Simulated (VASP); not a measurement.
# CdTe: band edges, masses and strain, part 3 of 7

Wanted: where the band edges of CdTe lie, how heavy the carriers are and how strain moves the gap. The start is a cell from a database of measured crystal structures.

VASP 6.6.1, plane waves and PAW; the level of theory is named at each step.

Still holding for the runs below: LASPH is switched on together with spin-orbit coupling, so the change from the scalar run holds both.

So far, least gap on mesh and path (eV): step 3 (bands on a dense mesh, LDA) 0.652; step 5 (bands with spin-orbit coupling, LDA, spin-orbit coupling) 0.373.

The database entry behind the starting cell differs from later determinations by our own check (an axis about 1.1 % short against later determinations), so it need not match the best structure at ambient conditions.

## 6. Effective masses with spin-orbit coupling

Level of this step: LDA, spin-orbit coupling; plane waves and PAW (Cd, Te) (VASP).

The masses are taken again with the coupling, at the edges of the step before.

INCAR reads:

```
SYSTEM = CdTe
PREC = Accurate
ENCUT = 400
EDIFF = 1E-08
NELM = 100
ISMEAR = 0
SIGMA = 0.02
LREAL = .FALSE.
ALGO = Normal
GGA = CA
LNONCOLLINEAR = .TRUE.
MAGMOM = 0 0 0 0 0 0
NBANDS = 30
GGA_COMPAT = .FALSE.
LASPH = .TRUE.
LSORBIT = .TRUE.
LORBIT = 11
LWAVE = .FALSE.
LCHARG = .FALSE.
KPAR = 4
```

POSCAR reads:

```
CdTe
1.0
    0.0000000000      3.2050000000      3.2050000000
    3.2050000000      0.0000000000      3.2050000000
    3.2050000000      3.2050000000      0.0000000000
Cd Te
1 1
Direct
    0.0000000000      0.0000000000      0.0000000000
    0.2500000000      0.2500000000      0.2500000000
```

KPOINTS reads:

```
Automatic mesh
0
Gamma
8 8 8
0 0 0
```

KPOINTS_OPT reads:

```
points round the band edges
26
Reciprocal
  0.0000000000   0.0000000000   0.0000000000 1
  0.0000000000   0.0000000000   0.0000000000 1
  0.0000000000  -0.0040807327  -0.0040807327 1
 -0.0000000000   0.0040807327   0.0040807327 1
 -0.0040807327   0.0000000000  -0.0040807327 1
  0.0040807327   0.0000000000   0.0040807327 1
 -0.0040807327  -0.0040807327   0.0000000000 1
  0.0040807327   0.0040807327   0.0000000000 1
  0.0000000000  -0.0153027478  -0.0153027478 1
 -0.0000000000   0.0153027478   0.0153027478 1
 -0.0153027478   0.0000000000  -0.0153027478 1
  0.0153027478   0.0000000000   0.0153027478 1
 -0.0153027478  -0.0153027478   0.0000000000 1
  0.0153027478   0.0153027478   0.0000000000 1
  0.0000000000  -0.0040807327  -0.0040807327 1
 -0.0000000000   0.0040807327   0.0040807327 1
 -0.0040807327   0.0000000000  -0.0040807327 1
  0.0040807327   0.0000000000   0.0040807327 1
 -0.0040807327  -0.0040807327   0.0000000000 1
  0.0040807327   0.0040807327   0.0000000000 1
  0.0000000000  -0.0153027478  -0.0153027478 1
 -0.0000000000   0.0153027478   0.0153027478 1
 -0.0153027478   0.0000000000  -0.0153027478 1
  0.0153027478   0.0000000000   0.0153027478 1
 -0.0153027478  -0.0153027478   0.0000000000 1
  0.0153027478   0.0153027478   0.0000000000 1
```

Potentials, in the order of the species: Cd and Te (LDA family, release 64).

Started as:

```sh
> mpirun -np 4 vasp_ncl
```

Log:

```text
[... set-up lines as in an earlier step ...]
 entering main loop
       N       E                     dE             d eps       ncg     rms          rms(c)
[... 12 cycles as in an earlier step ...]
DAV:  13    -0.618185844682E+01    0.16682E-06   -0.46476E-07  2878   0.822E-03    0.764E-03
DAV:  14    -0.618185857686E+01   -0.13005E-06   -0.56981E-07  2766   0.665E-03    0.654E-03
DAV:  15    -0.618185849927E+01    0.77596E-07   -0.16988E-07  2748   0.493E-03    0.215E-03
DAV:  16    -0.618185849860E+01    0.67257E-09   -0.13727E-08  2744   0.841E-04
   1 F= -.61818585E+01 E0= -.61818585E+01  d E =-.197179E-11  mag=     0.0000     0.0000    -0.0000
 Start KPOINTS_OPT (optional k-point list driver)
k-point batch [1-26\26]
       N       E                     dE             ncg
DAV:   1     0.133854963308E+04    0.11243E+04     1584
DAV:   2    -0.140205304491E+04   -0.27406E+04     1776
DAV:   3    -0.153891098487E+04   -0.13686E+03     1806
DAV:   4    -0.154096354903E+04   -0.20526E+01     2014
DAV:   5    -0.154098144832E+04   -0.17899E-01     1782
DAV:   6    -0.154098193276E+04   -0.48444E-03     2026
DAV:   7    -0.154098193936E+04   -0.65993E-05     1770
DAV:   8    -0.154098193956E+04   -0.19529E-06     2044
DAV:   9    -0.154098193956E+04   -0.39486E-08     1454
```

The job ended after 56 s (4 MPI ranks of Intel Xeon Platinum 8488C (Sapphire Rapids), shared host; peak memory 1.3 GiB; 3.7 min of CPU time).

From OUTCAR (step 6):

```text
   NELECT =      18.0000    total number of electrons

 E-fermi :   2.8314

 k-point     1 :       0.0000    0.0000    0.0000
  band No.  band energies     occupation
    ...
     14       1.8850      1.00000
     15       2.7491      1.00000
     16       2.7491      1.00000
     17       2.7491      1.00000
     18       2.7491      1.00000
     19       3.1222      0.00000
     20       3.1222      0.00000
     21       6.7082      0.00000
     22       6.7082      0.00000
     23       7.0521      0.00000
    ...

  Total       -0.0124154     -0.0124154     -0.0124154     -0.0000000      0.0000000      0.0000000
  in kB       -0.3021035     -0.3021035     -0.3021035     -0.0000000      0.0000000      0.0000000
  external PRESSURE =      -0.3021035 kB  Pullay stress =       0.0000000 kB

  FREE ENERGIE OF THE ION-ELECTRON SYSTEM (eV)
  ---------------------------------------------------
  free  energy   TOTEN  =        -6.1818584986 eV

  energy  without entropy=       -6.1818584986  energy(sigma->0) =       -6.18185850

 Spin-Orbit-Coupling matrix elements
 Ion:    1  E_soc:     -0.0650518
 Ion:    2  E_soc:     -0.2035061

 magnetization (x)
# of ion       s       p       d       tot
------------------------------------------
    1       -0.000   0.000   0.000  -0.000
    2        0.000   0.000   0.000   0.000
--------------------------------------------------
tot         -0.000   0.000   0.000  -0.000

 magnetization (y)
# of ion       s       p       d       tot
------------------------------------------
    1        0.000   0.000   0.000   0.000
    2        0.000   0.000   0.000   0.000
--------------------------------------------------
tot          0.000   0.000   0.000   0.000

 magnetization (z)
# of ion       s       p       d       tot
------------------------------------------
    1       -0.000   0.000   0.000   0.000
    2       -0.000   0.000  -0.000   0.000
--------------------------------------------------
tot         -0.000   0.000   0.000   0.000

[... 9 parts as in an earlier step ...]

[... 9 further parts left out ...]
```

This step gave:

```
SCF cycles   : 16
Fermi energy : 2.831 eV
pressure     : -0.03021 GPa
```

The spin moment in the PAW sphere vanishes on all atoms.

On-site spin-orbit energy by atom:

| atom | on-site spin-orbit energy (eV) |
| --- | --- |
| Cd1 | -0.065 |
| Te2 | -0.204 |

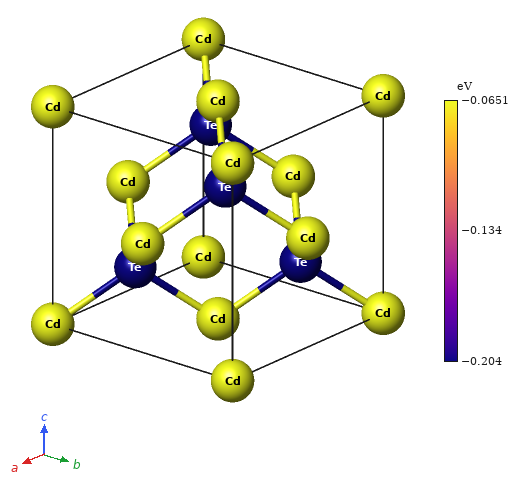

Atoms coloured by on-site spin-orbit energy. Bonds to atoms that aren't drawn are left out. Some periodic images of atoms are drawn too.

Central differences; holes have negative curvature. Effective masses along the Cartesian axes:

| edge | band from the gap | direction | step (Å⁻¹) | mass (electron masses) |
| --- | --- | --- | --- | --- |
| VBM | -1 | x | 0.008 | -0.4256 |
| VBM | -2 | x | 0.008 | -0.4256 |
| VBM | -3 | x | 0.008 | -0.04336 |
| VBM | -4 | x | 0.008 | -0.04336 |
| VBM | -1 | y | 0.008 | -0.4256 |
| VBM | -2 | y | 0.008 | -0.4256 |
| VBM | -3 | y | 0.008 | -0.04336 |
| VBM | -4 | y | 0.008 | -0.04336 |
| VBM | -1 | z | 0.008 | -0.4256 |
| VBM | -2 | z | 0.008 | -0.4256 |
| VBM | -3 | z | 0.008 | -0.04336 |
| VBM | -4 | z | 0.008 | -0.04336 |
| VBM | -1 | x | 0.03 | -0.4189 |
| VBM | -2 | x | 0.03 | -0.4189 |
| VBM | -3 | x | 0.03 | -0.05167 |
| VBM | -4 | x | 0.03 | -0.05167 |
| VBM | -1 | y | 0.03 | -0.4189 |
| VBM | -2 | y | 0.03 | -0.4189 |
| VBM | -3 | y | 0.03 | -0.05167 |
| VBM | -4 | y | 0.03 | -0.05167 |
| VBM | -1 | z | 0.03 | -0.4189 |
| VBM | -2 | z | 0.03 | -0.4189 |
| VBM | -3 | z | 0.03 | -0.05167 |
| VBM | -4 | z | 0.03 | -0.05167 |
| CBM | 1 | x | 0.008 | 0.03909 |
| CBM | 2 | x | 0.008 | 0.03909 |
| CBM | 1 | y | 0.008 | 0.03909 |
| CBM | 2 | y | 0.008 | 0.03909 |
| CBM | 1 | z | 0.008 | 0.03909 |
| CBM | 2 | z | 0.008 | 0.03909 |
| CBM | 1 | x | 0.03 | 0.0456 |
| CBM | 2 | x | 0.03 | 0.0456 |
| CBM | 1 | y | 0.03 | 0.0456 |
| CBM | 2 | y | 0.03 | 0.0456 |
| CBM | 1 | z | 0.03 | 0.0456 |
| CBM | 2 | z | 0.03 | 0.0456 |

(Part 3 of 7 ends here.)

[Lines on the potential files, build, host, timing and source positions are cut from VASP's logs without a mark.]

[Logs are printed without paths, hosts, clocks, repeated set-up lines and the standing remarks that a program may print on its own settings, such as how far it seeks lower states.]

[Hosts, paths, dates, database ids (printed as entryN), source tags and the programs' standing remarks are cut or masked in the printed files.]

[In band tables of VASP the shares of atoms and orbitals are scaled to a sum of 1 inside the atoms' spheres.]
